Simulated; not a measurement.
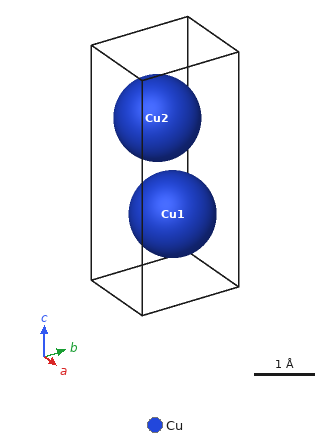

Fig. 1: The input geometry of run 1 (spheres-only view of the cell of the calculation, seen slightly off an axis; atoms are numbered from 1 in the order of the input).

## What a change does: single-point calculation on Cu

System: Cu (P6₃/mmc, 2 atoms in the cell).
Method of run 1: DFT, r2SCAN, PAW with the program's default frozen-core files, scalar-relativistic, no spin polarisation.

The structure derives from a Materials Project entry. Text and figures count atoms from 1; the logs count them from 0 in places.

## The input, run 1
```yaml
crystal:
  lattice:
    - [2.5340966698, 0.0, 0.0]
    - [-1.2670483349, 2.1945920917, 0.0]
    - [0.0, 0.0, 4.112571]
  atoms:
    - { symbol: Cu, position: [0.3333333333, 0.6666666667, 0.25] }
    - { symbol: Cu, position: [0.6666666667, 0.3333333333, 0.75] }
kpoints:
  mp_grid: { grid: [17, 17, 9] }
scf:
  occupations: { method: fermi_dirac, width: 0.1 }
  lower_state_search: "off"
hamiltonian:
  xc: r2scan
  pseudopotentials: { kind: paw }
output:
  forces: true
  stress: true
  eigenvalues: true
  populations: true
  dos: { projected: true, de: 0.1, e_range: [-8, 5] }
  write_density: true
  write_potential: true
  elf: true
  volumetric_format: npy
```

Command:
```bash
dft run input.yaml --threads 1 --pin off --max-ram 3072MiB --backend cpu --events-out ev --progress --plain --runs-dir out
```

Hardware: 1 thread of Arm Neoverse V1, 24 GiB of memory available, shared host.

## Output, shortened to warnings, some set-up lines, iterations and results (run 1)
```
Basis set: ecut = 500 eV, 579 PW (Γ), exchange–correlation on 80×80×120 points (64 copies of the dense FFT grid, shifted against one another)
Symmetry: 24 space group operations
k-points: 165 of 2601
Initial density: superposition of atomic densities (neutral atoms: chi_scale 0, normalization atom), corrected by the library's trained network
[...]
SCF iter   1: F=-13262.339268 eV  HF=-13262.499187 eV  |F-HF|=1.60e-1  |Δ(HF+E_count)|=         —  Δρ=3.93e-2  dr2=1.93e-1  dr2_τ=1.43e-3  ethr=1.77e-3  ⟨swp⟩=4.9  Hψ=14692  …
SCF iter   2: F=-13262.431169 eV  HF=-13262.478865 eV  |F-HF|=4.77e-2  |Δ(HF+E_count)|=   2.03e-2  Δρ=1.07e-2  dr2=9.01e-3  dr2_τ=2.27e-3  ethr=5.07e-4  ⟨swp⟩=2.0  Hψ=8119  …
SCF iter   3: F=-13262.463057 eV  HF=-13262.466719 eV  |F-HF|=3.66e-3  |Δ(HF+E_count)|=   1.21e-2  Δρ=6.29e-3  dr2=5.98e-3  dr2_τ=4.73e-5  ethr=2.37e-5  ⟨swp⟩=2.0  Hψ=8241  …
SCF iter   4: F=-13262.465061 eV  HF=-13262.465025 eV  |F-HF|=3.60e-5  |Δ(HF+E_count)|=   1.69e-3  Δρ=8.09e-4  dr2=4.25e-5  dr2_τ=3.92e-6  ethr=1.57e-5  ⟨swp⟩=2.0  Hψ=5779  …
SCF iter   5: F=-13262.465134 eV  HF=-13262.465128 eV  |F-HF|=6.23e-6  |Δ(HF+E_count)|=   1.04e-4  Δρ=1.58e-4  dr2=1.17e-6  dr2_τ=9.51e-8  ethr=1.12e-7  ⟨swp⟩=2.0  Hψ=7083  …
SCF iter   6: F=-13262.465137 eV  HF=-13262.465137 eV  |F-HF|=6.59e-8  |Δ(HF+E_count)|=   8.77e-6  Δρ=3.68e-5  dr2=9.08e-8  dr2_τ=4.98e-9  ethr=2.63e-10  ⟨swp⟩=10.1  Hψ=32343 …
SCF iter   7: F=-13262.465137 eV  HF=-13262.465137 eV  |F-HF|=2.76e-9  |Δ(HF+E_count)|=   1.66e-7  Δρ=5.21e-6  dr2=4.14e-9  dr2_τ=2.80e-11  ethr=2.39e-10  ⟨swp⟩=8.8  Hψ=25658 …
SCF 1 converged in 7 iterations: F = -13262.465137 eV  dr2 = 4.14e-9
SCF converged after 7 iterations
Free energy (F): -13262.465137 eV
Harris-Foulkes:  -13262.465137 eV  (|F-HF|=2.76e-9)
Internal energy: -13262.443818 eV  (E = F + TS)
E sigma→0 (E₀):  -13262.454478 eV
Entropy (-TS):   -0.021319 eV (-10.660 meV/atom)
Fermi energy:    17.278405 eV
--- Per-component energies (eV) ---
  E_band       = -749.323945
  E_kinetic    = 600.053656
  E_local      = -8003.184201  (includes V_loc(G=0)·N_el)
  E_nonlocal   = 790.654968
  E_hartree    = 3538.490568
  E_xc         = -167.882637
  E_vxc        = -249.774381  (∫ρ·V_xc dr)
  E_paw        = -3356.136968  (= ΣΔE_a)
  E_vpaw       = -982.032838  (= ΣTr[D̂ρ^β])
  E_aug_tail   = 0.000303  (compensation charges beyond the density's cutoff)
  E_vtau       = 17.984613  (kinetic-family band-sum trace: ∫τ·v_τ [+ j·A + Jᵃ·Aᵃ] dr)
  E_ewald      = -6663.837290
  E_core_change = -0.602216  (= ΣΔE_core)
  E_smearing   = -0.021319  (= −TS)
  E_closure    = -0.000000  (closes the sum)
  Σ components = -13262.465137   (vs F -13262.465137, Δ=0.00e0)
--- Forces (eV/Å), atoms counted from 1 ---
  atom   1  Cu     0.00000000    -0.00000000    -0.00000000
  atom   2  Cu     0.00000000     0.00000000     0.00000000
  max |Σ_I F_I| component: 1.16e-18 eV/Å
--- Stress (GPa, compression-positive) ---
       -0.771142      -0.000000       0.000000
       -0.000000      -0.771142      -0.000000
        0.000000      -0.000000       2.143273
  P = ⅓ Tr σ = 0.2003 GPa (2.003 kbar)
--- Löwdin populations: 2 sites ---
  site symbol       q [e]
     0     Cu     18.8402
     1     Cu     18.8402
  spilling = 0.008409 (of n_electrons = 38.000000)
```

The input of run 2 differs as follows (lines with − go, lines with + come):
```diff
-    - { symbol: Cu, position: [0.3333333333, 0.6666666667, 0.25] }
-    - { symbol: Cu, position: [0.6666666667, 0.3333333333, 0.75] }
+    - { symbol: Cu, position: [0.3333333333, 0.6666666667, 0.25], spin: 0.7 }
+    - { symbol: Cu, position: [0.6666666667, 0.3333333333, 0.75], spin: 0.7 }
+magnetization:
+  spin_polarized: true
```

Predict how the results change.

The energy is the same within 0.01 meV per atom. With spin allowed, the absolute moment of the cell comes to 0.00 μB. The SCF takes 16 iterations against 7. On the same kind of shared host run 2 took about 3.3 times as long. The two runs start from different initial densities, which also moves the count.

## Output, shortened to warnings, some set-up lines, iterations and results (run 2)
```
WARN: the starting moments were not kept: the SCF closed with an absolute magnetisation of 2.7e-5 μB, where they sum to 1.4 μB in size (2 sites). That is at most 0.1 of that sum. Measured as dr2_m measures the in/out step, that magnetisation stands 5.9e-10 eV from none, at or under the dr2_threshold of 1.0e-7 eV: it is no larger than a step whose dr2_m would equal this threshold. The system may …
Basis set: ecut = 500 eV, 579 PW (Γ), exchange–correlation on 80×80×120 points (64 copies of the dense FFT grid, shifted against one another)
Symmetry: 24 space group operations
k-points: 165 of 2601
Initial density: superposition of atomic densities (chi_scale 0.1, normalization cell)
[...]
SCF iter   1: F=-13258.656336 eV  HF=-13263.277514 eV  |F-HF|=4.62e0  |Δ(HF+E_count)|=         —  Δρ=1.76e-1 (↑1.76e-1 ↓4.38e-2)  dr2=6.21e0  dr2_τ=1.28e-2  dr2_m=1.14e0  …
SCF iter   2: F=-13262.341359 eV  HF=-13262.347341 eV  |F-HF|=5.98e-3  |Δ(HF+E_count)|=   9.30e-1  Δρ=8.52e-2 (↑8.52e-2 ↓4.68e-2)  dr2=5.00e-1  dr2_τ=2.40e-2  dr2_m=8.57e-1  …
SCF iter   3: F=-13262.324455 eV  HF=-13262.427951 eV  |F-HF|=1.03e-1  |Δ(HF+E_count)|=   8.06e-2  Δρ=6.79e-2 (↑6.79e-2 ↓3.15e-2)  dr2=3.76e-1  dr2_τ=4.67e-3  dr2_m=4.83e-1  …
SCF iter   4: F=-13262.410531 eV  HF=-13262.374854 eV  |F-HF|=3.57e-2  |Δ(HF+E_count)|=   5.31e-2  Δρ=5.52e-2 (↑2.05e-2 ↓5.52e-2)  dr2=1.70e-1  dr2_τ=1.90e-3  dr2_m=2.92e-1  …
SCF iter   5: F=-13262.457441 eV  HF=-13262.422237 eV  |F-HF|=3.52e-2  |Δ(HF+E_count)|=   4.74e-2  Δρ=3.42e-2 (↑2.22e-2 ↓3.42e-2)  dr2=1.88e-2  dr2_τ=1.17e-3  dr2_m=1.66e-1  …
[... 7 lines ...]
SCF iter  13: F=-13262.465137 eV  HF=-13262.465133 eV  |F-HF|=3.47e-6  |Δ(HF+E_count)|=   2.17e-5  Δρ=2.06e-5 (↑2.06e-5 ↓8.02e-6)  dr2=1.19e-7  dr2_τ=6.00e-10  dr2_m=1.11e-8  …
SCF iter  14: F=-13262.465137 eV  HF=-13262.465137 eV  |F-HF|=7.89e-8  |Δ(HF+E_count)|=   3.68e-6  Δρ=3.46e-6 (↑3.46e-6 ↓9.02e-7)  dr2=2.38e-9  dr2_τ=9.99e-12  dr2_m=5.45e-10 …
SCF iter  15: F=-13262.465137 eV  HF=-13262.465137 eV  |F-HF|=4.28e-9  |Δ(HF+E_count)|=   7.96e-8  Δρ=1.31e-6 (↑1.31e-6 ↓2.92e-7)  dr2=3.02e-10  dr2_τ=1.02e-12  …
SCF iter  16: F=-13262.465137 eV  HF=-13262.465137 eV  |F-HF|=2.80e-9  |Δ(HF+E_count)|=   1.89e-9  Δρ=9.40e-7 (↑9.40e-7 ↓1.67e-7)  dr2=1.46e-10  dr2_τ=4.23e-13  …
SCF 1 converged in 16 iterations: F = -13262.465137 eV  dr2 = 1.46e-10
this state was not tested for a lower state beside it, because the mixer in use, unlike msr1, does not test its closes by its own steps (another_mixer; see scf.mixing.algorithm and scf.lower_state_search)
SCF converged after 16 iterations
Magnetization: 0.0000 μB (19.0000 up, 19.0000 down)
Absolute magnetization: 0.0000 μB (∫|ρ↑−ρ↓|, with the PAW one-centre terms)
Spin contamination: 0.0000 ħ² per cell (⟨S²⟩ above its minimum at these occupations)
Per-site moments (μB) at R_I (Å): [(6.228355775413237e-6, 1.0410096605814791), (6.2283557755543514e-6, 1.0410096605814791)]
Free energy (F): -13262.465137 eV
Harris-Foulkes:  -13262.465137 eV  (|F-HF|=2.80e-9)
Internal energy: -13262.443818 eV  (E = F + TS)
E sigma→0 (E₀):  -13262.454478 eV
Entropy (-TS):   -0.021319 eV (-10.660 meV/atom)
Fermi energy:    17.278441 eV
--- Per-component energies (eV) ---
  E_band       = -749.321708
  E_kinetic    = 600.053775
  E_local      = -8003.176601  (includes V_loc(G=0)·N_el)
  E_nonlocal   = 790.652940
  E_hartree    = 3538.484114
  E_xc         = -167.882891
  E_vxc        = -249.774770  (∫ρ·V_xc dr)
  E_paw        = -3356.135952  (= ΣΔE_a)
  E_vpaw       = -982.031656  (= ΣTr[D̂ρ^β])
  E_aug_tail   = 0.000303  (compensation charges beyond the density's cutoff)
  E_vtau       = 17.984648  (kinetic-family band-sum trace: ∫τ·v_τ [+ j·A + Jᵃ·Aᵃ] dr)
  E_ewald      = -6663.837290
  E_core_change = -0.602216  (= ΣΔE_core)
  E_smearing   = -0.021319  (= −TS)
  E_closure    = -0.000000  (closes the sum)
  Σ components = -13262.465137   (vs F -13262.465137, Δ=0.00e0)
--- Forces (eV/Å), atoms counted from 1 ---
  atom   1  Cu    -0.00000000    -0.00000000    -0.00000000
  atom   2  Cu     0.00000000     0.00000000     0.00000000
  max |Σ_I F_I| component: 4.63e-18 eV/Å
--- Stress (GPa, compression-positive) ---
       -0.771415       0.000000       0.000000
       -0.000000      -0.771415      -0.000000
        0.000000      -0.000000       2.142986
  P = ⅓ Tr σ = 0.2001 GPa (2.001 kbar)
--- Löwdin populations: 2 sites ---
  site symbol       q [e]    m [muB]
     0     Cu     18.8402     0.0000
     1     Cu     18.8402     0.0000
  spilling = 0.008409 (of n_electrons = 38.000000)
```

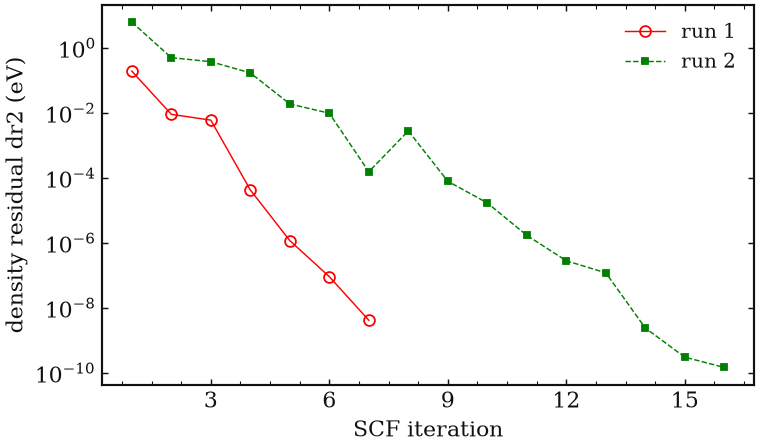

Fig. 2: Convergence of the two runs: density residual dr2 against the SCF iteration. Run 1 takes 7 iterations in all, and run 2 takes 16.

## The two runs side by side

```tsv
quantity	run 1	run 2
outcome	converged	converged
free energy per atom (eV)	−6631.2326	−6631.2326
energy per atom, smearing taken to zero (eV)	−6631.2272	−6631.2272
pressure (GPa)	0.20	0.20
largest force (eV/Å)	0.000	0.000
SCF iterations	7	16
irreducible k-points	165	165
plane waves at Γ	579	579
net moment of the cell (μB)	–	0.00
absolute moment of the cell (μB)	–	0.00
wall time (shared host)	18 s	60 s
```

For run 2: Warnings: some starting moments were not kept; the state was not tested for a lower one.
